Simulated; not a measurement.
# C5H5F3: single points with varied inputs

Aim: run C5H5F3 under a spread of inputs, and see what each costs and gives.

Computed with an electronic-structure code, Gaussian basis. Level: the settings change from run to run.

### Step 1. The relaxed structure

The structure was relaxed beforehand with PBE0-D4 in a triple-zeta def2 set.

13 atoms, charge 0, spin multiplicity 1.

Atoms are counted from 1 here; the program's logs count them from 0.

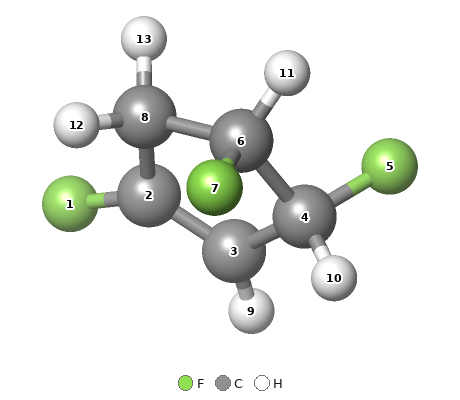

The geometry (fluorine green, carbon grey, hydrogen white); atoms are numbered from 1 in the order of the file.

### Step 2. RPBE/6-31G*

Set apart from the defaults: charge +1, multiplicity 2, finite nuclei, D3(BJ) with three-body dispersion.

in.yaml

```yaml
crystal:
  periodic: [false, false, false]
  atoms:
    - {symbol: F, position_ang: [1.812745, 1.814141, 0.614403]}
    - {symbol: C, position_ang: [0.900839, 0.940415, 0.214984]}
    - {symbol: C, position_ang: [0.262799, 0.968034, -0.947009]}
    - {symbol: C, position_ang: [-0.652518, -0.198908, -1.030178]}
    - {symbol: F, position_ang: [-0.196127, -1.121169, -1.969870]}
    - {symbol: C, position_ang: [-0.620573, -0.832684, 0.371083]}
    - {symbol: F, position_ang: [-1.805599, -0.539661, 1.021534]}
    - {symbol: C, position_ang: [0.542931, -0.186608, 1.117909]}
    - {symbol: H, position_ang: [0.394479, 1.700160, -1.730384]}
    - {symbol: H, position_ang: [-1.681060, 0.048388, -1.306702]}
    - {symbol: H, position_ang: [-0.543891, -1.918673, 0.291904]}
    - {symbol: H, position_ang: [0.216481, 0.155175, 2.102987]}
    - {symbol: H, position_ang: [1.389793, -0.863507, 1.264139]}
basis:
  gaussian: {orbitals: "6-31G*", nuclear_model: gaussian}
total_charge: 1
magnetization: {spin_polarized: true, initial_magnetization: 1}
hamiltonian: {xc: {name: RPBE}, dispersion: d3bjatm}
output: {forces: true}
```

Started as:

```console
> dft run in.yaml --threads 4 --pin off --events-out ev --progress --plain --max-ram 11315MiB
```

Output (excerpt; [...] marks lines left out):

```text
Functional definition: RPBE
  name "RPBE"
  cite "Hammer, Hansen & Nørskov, Phys. Rev. B 59, 7413 (1999) doi:10.1103/PhysRevB.59.7413"
  cite "Perdew, Burke & Ernzerhof, Phys. Rev. Lett. 77, 3865 (1996) doi:10.1103/PhysRevLett.77.3865"
[...]
1419 factors; their error is unknown
[...]
mean field -13405.69312268 eV, -492.6501355534 hartree, gradient 3.4e-5 eV, S^2 0.752030; 6 other end points of the search recorded, 0 dependent functions left out
[...]
reference -13405.69314368 eV, -492.6501363249 hartree; 31, 30 occupied and 99, 100 virtual orbitals, 1419 factors
Total energy: -13407.14244927 eV, -492.7033973231 hartree
Atom 0 at     1.812745     1.814141     0.614403 Å, force    -0.523102    -0.180105    -0.471151 eV/Å
Atom 1 at     0.900839     0.940415     0.214984 Å, force     2.643214     0.219186     4.480031 eV/Å
Atom 2 at     0.262799     0.968034    -0.947009 Å, force    -1.591893     0.358589    -3.506110 eV/Å
Atom 3 at    -0.652518    -0.198908    -1.030178 Å, force    -0.315821    -0.566948    -0.578245 eV/Å
Atom 4 at    -0.196127    -1.121169    -1.969870 Å, force     0.332126     0.357298    -0.220686 eV/Å
Atom 5 at    -0.620573    -0.832684     0.371083 Å, force    -0.559895    -1.158059     0.439509 eV/Å
Atom 6 at    -1.805599    -0.539661     1.021534 Å, force    -0.043281     0.277736     0.223552 eV/Å
Atom 7 at     0.542931    -0.186608     1.117909 Å, force    -0.355997     0.716601    -0.427576 eV/Å
Atom 8 at     0.394479     1.700160    -1.730384 Å, force     0.232046     0.172367    -0.458779 eV/Å
Atom 9 at    -1.681060     0.048388    -1.306702 Å, force    -0.403100     0.271576     0.088526 eV/Å
Atom 10 at    -0.543891    -1.918673     0.291904 Å, force     0.109310    -0.295747    -0.093006 eV/Å
Atom 11 at     0.216481     0.155175     2.102987 Å, force     0.133812     0.231393     0.489372 eV/Å
Atom 12 at     1.389793    -0.863507     1.264139 Å, force     0.342581    -0.403886     0.034562 eV/Å
Dipole moment:     0.279717     0.254684     0.027793 e Å
```

Wall time 2.8 s (4 threads of Intel Xeon 6975P-C, shared host); peak memory 0.28 GiB.

Largest force 5.206 eV/Å, ⟨S²⟩ 0.752.

### Step 3. revPBE/aug-cc-pVDZ

Options: unrestricted orbitals, atoms shaken by 0.03 Å, a grid of angular degree 23, high accuracy.

in.yaml

```yaml
crystal:
  periodic: [false, false, false]
  atoms:
    - {symbol: F, position_ang: [1.820558, 1.818507, 0.619187]}
    - {symbol: C, position_ang: [0.851084, 0.958561, 0.198569]}
    - {symbol: C, position_ang: [0.292913, 0.971557, -0.981738]}
    - {symbol: C, position_ang: [-0.606600, -0.158310, -1.024960]}
    - {symbol: F, position_ang: [-0.156193, -1.083256, -1.961329]}
    - {symbol: C, position_ang: [-0.617917, -0.848039, 0.361938]}
    - {symbol: F, position_ang: [-1.840363, -0.499070, 1.031834]}
    - {symbol: C, position_ang: [0.588385, -0.169887, 1.162876]}
    - {symbol: H, position_ang: [0.345057, 1.675301, -1.757698]}
    - {symbol: H, position_ang: [-1.671027, 0.001114, -1.289402]}
    - {symbol: H, position_ang: [-0.538848, -1.964063, 0.304759]}
    - {symbol: H, position_ang: [0.196941, 0.091073, 2.146667]}
    - {symbol: H, position_ang: [1.383720, -0.836696, 1.246644]}
basis:
  gaussian: {orbitals: aug-cc-pVDZ, final_grid: {core_spheres: 8, valence_spheres: 7, degree: 23}}
magnetization: {spin_polarized: true, initial_magnetization: 0}
hamiltonian: {xc: {name: revPBE}}
accuracy: high
```

Launched as before.

Output:

```text
Functional definition: revPBE
  name "revPBE"
  cite "Zhang & Yang, Phys. Rev. Lett. 80, 890 (1998) doi:10.1103/PhysRevLett.80.890"
  cite "Perdew, Burke & Ernzerhof, Phys. Rev. Lett. 77, 3865 (1996) doi:10.1103/PhysRevLett.77.3865"
  parameter kappa = 1.245
  parameter beta = 0.06672455060314922
  exchange = pbe_x(kappa = kappa, mu = beta*pi^2/3)
  correlation = pbe_c(beta = beta)
4507 factors; integrals over basis functions are off by at most 3.3e-9 eV
mean field evaluation 1: about -13400.3193 eV, gradient 5.2e1 eV
mean field evaluation 2: about -13380.1531 eV, gradient 8.0e1 eV
mean field evaluation 4: about -13413.2504 eV, gradient 8.6e0 eV
mean field evaluation 8: about -13413.5343 eV, gradient 2.0e-1 eV
mean field evaluation 16: about -13413.5345 eV, gradient 8.0e-5 eV
mean field -13413.53447124 eV, -492.9382997980 hartree, gradient 2.6e-8 eV, S^2 0.000000; 0 other end points of the search recorded, 0 dependent functions left out
reference -13413.53448343 eV, -492.9383002458 hartree; 31, 31 occupied and 198, 198 virtual orbitals, 4507 factors
Total energy: -13413.53448343 eV, -492.9383002458 hartree
```

Run time: 6 s. Hardware: 4 threads of Intel Xeon 6975P-C, shared host; peak memory 1.6 GiB.

⟨S²⟩ 0.000.

### Step 4. SPW92/x2c-TZVPPall

in.yaml

```yaml
crystal:
  periodic: [false, false, false]
  atoms:
    - {symbol: F, position_ang: [1.812745, 1.814141, 0.614403]}
    - {symbol: C, position_ang: [0.900839, 0.940415, 0.214984]}
    - {symbol: C, position_ang: [0.262799, 0.968034, -0.947009]}
    - {symbol: C, position_ang: [-0.652518, -0.198908, -1.030178]}
    - {symbol: F, position_ang: [-0.196127, -1.121169, -1.969870]}
    - {symbol: C, position_ang: [-0.620573, -0.832684, 0.371083]}
    - {symbol: F, position_ang: [-1.805599, -0.539661, 1.021534]}
    - {symbol: C, position_ang: [0.542931, -0.186608, 1.117909]}
    - {symbol: H, position_ang: [0.394479, 1.700160, -1.730384]}
    - {symbol: H, position_ang: [-1.681060, 0.048388, -1.306702]}
    - {symbol: H, position_ang: [-0.543891, -1.918673, 0.291904]}
    - {symbol: H, position_ang: [0.216481, 0.155175, 2.102987]}
    - {symbol: H, position_ang: [1.389793, -0.863507, 1.264139]}
basis:
  gaussian: {orbitals: x2c-TZVPPall}
hamiltonian: {xc: {name: SPW92}}
output: {forces: true}
```

The command is unchanged.

Output (excerpt; [...] marks lines left out):

```text
Functional definition: SPW92
  name "SPW92"
  cite "Dirac, Proc. Camb. Phil. Soc. 26, 376 (1930) doi:10.1017/S0305004100016108"
  cite "Slater, Phys. Rev. 81, 385 (1951) doi:10.1103/PhysRev.81.385"
  cite "Perdew & Wang, Phys. Rev. B 45, 13244 (1992) doi:10.1103/PhysRevB.45.13244"
[...]
1663 factors; their error is unknown
[...]
mean field -13331.07381950 eV, -489.9079267402 hartree, gradient 1.6e-5 eV, S^2 0.000000; 0 other end points of the search recorded, 0 dependent functions left out
[...]
reference -13331.07385315 eV, -489.9079279767 hartree; 31, 31 occupied and 287, 287 virtual orbitals, 1663 factors
Total energy: -13331.07385315 eV, -489.9079279767 hartree
Relativity: scalar
Atom 0 at     1.812745     1.814141     0.614403 Å, force    -0.072353    -0.078579    -0.029376 eV/Å
Atom 1 at     0.900839     0.940415     0.214984 Å, force     0.080360    -0.150169     0.322102 eV/Å
[...]
Atom 3 at    -0.652518    -0.198908    -1.030178 Å, force     0.532495     0.049247     0.238087 eV/Å
Atom 4 at    -0.196127    -1.121169    -1.969870 Å, force     0.013147     0.007845     0.041503 eV/Å
Atom 5 at    -0.620573    -0.832684     0.371083 Å, force     0.056738     0.549625     0.036234 eV/Å
Atom 6 at    -1.805599    -0.539661     1.021534 Å, force     0.075354     0.017846    -0.039076 eV/Å
Atom 7 at     0.542931    -0.186608     1.117909 Å, force    -0.218052     0.181610    -0.588757 eV/Å
Atom 8 at     0.394479     1.700160    -1.730384 Å, force     0.039846     0.232595    -0.238902 eV/Å
Atom 9 at    -1.681060     0.048388    -1.306702 Å, force    -0.359211     0.072966    -0.050411 eV/Å
Atom 10 at    -0.543891    -1.918673     0.291904 Å, force     0.040142    -0.360466    -0.070983 eV/Å
Atom 11 at     0.216481     0.155175     2.102987 Å, force    -0.126139     0.079677     0.282349 eV/Å
Atom 12 at     1.389793    -0.863507     1.264139 Å, force     0.236278    -0.178285     0.056225 eV/Å
Dipole moment:     0.090915     0.002049     0.142361 e Å
```

It took 1.9 s on 4 threads of Intel Xeon 6975P-C, shared host; peak memory 0.51 GiB.

Largest force 0.654 eV/Å, dipole 0.81 D.

### Step 5. BLYP/6-31++G**

Options: density fitting with def2-universal-jkfit, the search for lower states set to light.

Edit in.yaml of step 4 so:

```diff
@@ -17,4 +17,4 @@
 basis:
-  gaussian: {orbitals: x2c-TZVPPall}
-hamiltonian: {xc: {name: SPW92}}
-output: {forces: true}
+  gaussian: {orbitals: "6-31++G**", fitting: {mean_field: def2-universal-jkfit}}
+hamiltonian: {xc: {name: BLYP}}
+scf: {lower_state_search: light}
```

Same command.

Output:

```text
Functional definition: BLYP
  name "BLYP"
  cite "Becke, Phys. Rev. A 38, 3098 (1988) doi:10.1103/PhysRevA.38.3098"
  cite "Lee, Yang & Parr, Phys. Rev. B 37, 785 (1988) doi:10.1103/PhysRevB.37.785"
  parameter beta = 0.0042
  parameter a = 0.04918
  parameter b = 0.132
  parameter c = 0.2533
  parameter d = 0.349
  exchange = b88_x(beta = beta)
  correlation = lyp_c(a = a, b = b, c = c, d = d)
696 factors; integrals over basis functions are off by at most 2.0e-1 eV
mean field evaluation 1: about -13398.5030 eV, gradient 8.0e1 eV
mean field evaluation 2: about -13373.1804 eV, gradient 1.3e2 eV
mean field evaluation 4: about -13413.4435 eV, gradient 1.5e1 eV
mean field evaluation 8: about -13413.8795 eV, gradient 3.1e-1 eV
mean field evaluation 16: about -13413.8830 eV, gradient 1.4e-4 eV
mean field -13413.88296837 eV, -492.9511068312 hartree, gradient 2.4e-5 eV, S^2 0.000000; 0 other end points of the search recorded, 0 dependent functions left out
reference -13413.88344751 eV, -492.9511244393 hartree; 31, 31 occupied and 151, 151 virtual orbitals, 696 factors
Total energy: -13413.88344751 eV, -492.9511244393 hartree
```

It took 1.1 s on 4 threads of Intel Xeon 6975P-C, shared host; peak memory 0.26 GiB.

### Step 6. revPBE0/x2c-TZVPPall

Options: finite nuclei.

Edit in.yaml of step 5 so:

```diff
@@ -17,4 +17,4 @@
 basis:
-  gaussian: {orbitals: "6-31++G**", fitting: {mean_field: def2-universal-jkfit}}
-hamiltonian: {xc: {name: BLYP}}
-scf: {lower_state_search: light}
+  gaussian: {orbitals: x2c-TZVPPall, nuclear_model: gaussian}
+hamiltonian: {xc: {name: revPBE0}}
+output: {forces: true}
```

The command is unchanged.

Output (excerpt; [...] marks lines left out):

```text
Functional definition: revPBE0
  name "revPBE0"
  cite "Zhang & Yang, Phys. Rev. Lett. 80, 890 (1998) doi:10.1103/PhysRevLett.80.890"
  cite "Adamo & Barone, J. Chem. Phys. 110, 6158 (1999) doi:10.1063/1.478522"
  cite "Perdew, Burke & Ernzerhof, Phys. Rev. Lett. 77, 3865 (1996) doi:10.1103/PhysRevLett.77.3865"
[...]
1663 factors; their error is unknown
[...]
mean field -13424.88882788 eV, -493.3555647080 hartree, gradient 1.1e-5 eV, S^2 0.000000; 0 other end points of the search recorded, 0 dependent functions left out
[...]
reference -13424.88886163 eV, -493.3555659483 hartree; 31, 31 occupied and 287, 287 virtual orbitals, 1663 factors
Total energy: -13424.88886163 eV, -493.3555659483 hartree
Relativity: scalar
Atom 0 at     1.812745     1.814141     0.614403 Å, force     0.147784     0.144973     0.063121 eV/Å
[...]
Atom 3 at    -0.652518    -0.198908    -1.030178 Å, force    -0.144009     0.047473    -0.040585 eV/Å
Atom 4 at    -0.196127    -1.121169    -1.969870 Å, force     0.042862    -0.121504    -0.148852 eV/Å
Atom 5 at    -0.620573    -0.832684     0.371083 Å, force     0.022554    -0.153978    -0.013791 eV/Å
Atom 6 at    -1.805599    -0.539661     1.021534 Å, force    -0.175726     0.010604     0.099877 eV/Å
Atom 7 at     0.542931    -0.186608     1.117909 Å, force     0.077321    -0.052281     0.165600 eV/Å
Atom 8 at     0.394479     1.700160    -1.730384 Å, force     0.000385    -0.005126     0.006348 eV/Å
Atom 9 at    -1.681060     0.048388    -1.306702 Å, force     0.019395    -0.002877    -0.008343 eV/Å
Atom 10 at    -0.543891    -1.918673     0.291904 Å, force    -0.004237     0.016853     0.013736 eV/Å
Atom 11 at     0.216481     0.155175     2.102987 Å, force     0.016169    -0.008162    -0.007485 eV/Å
Atom 12 at     1.389793    -0.863507     1.264139 Å, force    -0.004902     0.002840     0.007500 eV/Å
Dipole moment:     0.083097    -0.001207     0.132119 e Å
```

It took 4.3 s on 4 threads of Intel Xeon 6975P-C, shared host; peak memory 1.2 GiB.

Largest force 0.216 eV/Å, dipole 0.75 D.

[end of part 1 of 2]
